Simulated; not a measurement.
# Birefringence of HgS

HgS, trigonal, space group P3₂21 (No. 154); a = 4.145 Å and c = 9.496 Å. The response was computed with PBE, from independent transitions between the bands, on a mesh of 9 × 9 × 3 k-points with the bands interpolated in between.

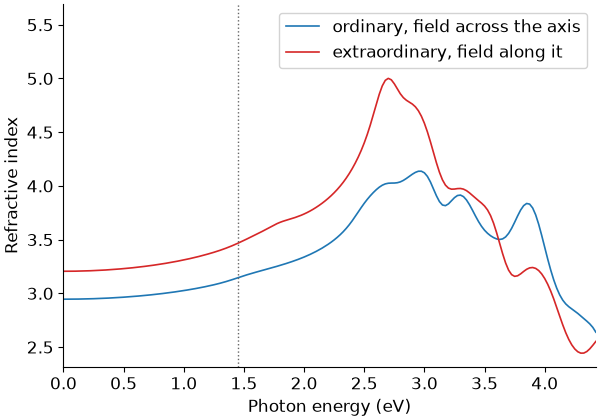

| photon energy (eV) | ordinary | extraordinary | difference |
| --- | --- | --- | --- |
| 0 | 2.946 | 3.206 | 0.260 |
| 1 | 3.026 | 3.311 | 0.285 |

In this calculation the crystal is optically positive below the gap: light polarised along the optic axis sees the higher index, and the difference far below the gap is 0.260. At 1.3 eV, just below the smallest vertical gap of 1.45 eV, it is 0.306. The dotted line marks that gap. The run leaves out local fields, which act differently on the two directions, so the difference may come out otherwise with them.

Excitons, which would raise the index near the gap, are left out. Two errors of the gap work against each other: PBE as a rule makes it too small, and leaving out spin–orbit coupling, which is sizeable for Hg, as a rule makes it too large.

Measured cost: 3.2 min on 4 threads of Intel Xeon at 2.50GHz (Skylake/Cascade Lake), shared host (SCF, optical response and bands, PBE, HgS, 6 atoms, k-mesh 6×6×3, cutoff 420 eV, dense mesh 9×9×3).
